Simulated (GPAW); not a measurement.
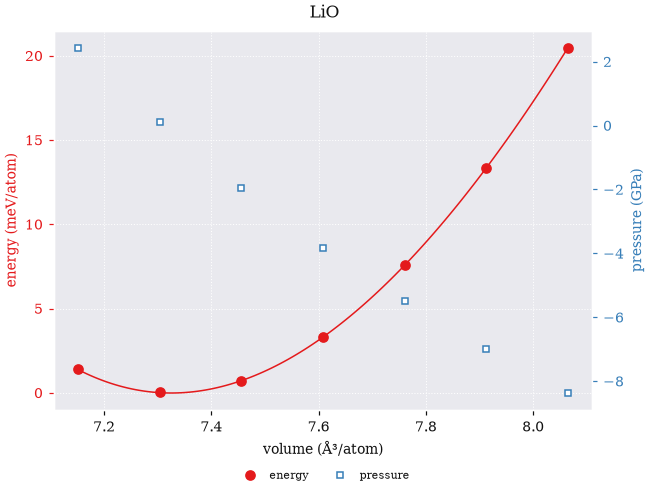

Plotted: energy and pressure against volume for LiO, space group P4/mmm (No. 123).

Cell as given: a = 2.672 Å, b = 2.672 Å, c = 2.132 Å, α = 90.00°, β = 90.00°, γ = 90.00°; 2 atoms.

Computed with GPAW 26.7.0: PAW DFT in plane waves, on a grid or in atomic orbitals, no spin polarisation; energies at scaled volumes of the given cell, shape and fractions fixed, counted from the fit's minimum, third-order Birch-Murnaghan fit. Level: r2SCAN.

k mesh 10×10×12; occupations Fermi–Dirac; smearing width 0.05 eV; potentials GPAW PAW data sets (gpaw data 1.2.1); wave cutoff 800 eV; program settings basis pw.

> How stiff is the solid, and where is its volume at rest?

A third-order Birch–Murnaghan fit gives V0 = 7.33 Å³/atom, B0 = 104 GPa and B′ = 4.2.

> How does the pressure vary with volume?

It falls from 2.43 GPa at volume 7.1516 Å³/atom to −8.37 GPa at 8.0646 Å³/atom, and changes sign near 7.31 Å³/atom.

Note: the fit and the printed pressures don't fully agree, or the minimum lies near the end of the range; shape and atomic fractions are frozen while scaling, which makes layered, chain and framework solids too stiff.

The computed values:

```
volume (Å³/atom)  energy (meV/atom)  pressure (GPa)
          7.1516               1.39            2.43
          7.3038               0.02            0.10
          7.4560               0.73           -1.97
          7.6081               3.32           -3.83
          7.7603               7.56           -5.50
          7.9125              13.33           -7.00
          8.0646              20.45           -8.37
```

Timing: a run of the r2SCAN equation of state behind this (2 atoms in its input) took 6.2 min (wall time) on one thread of Arm Neoverse V2. The host was shared with other jobs.
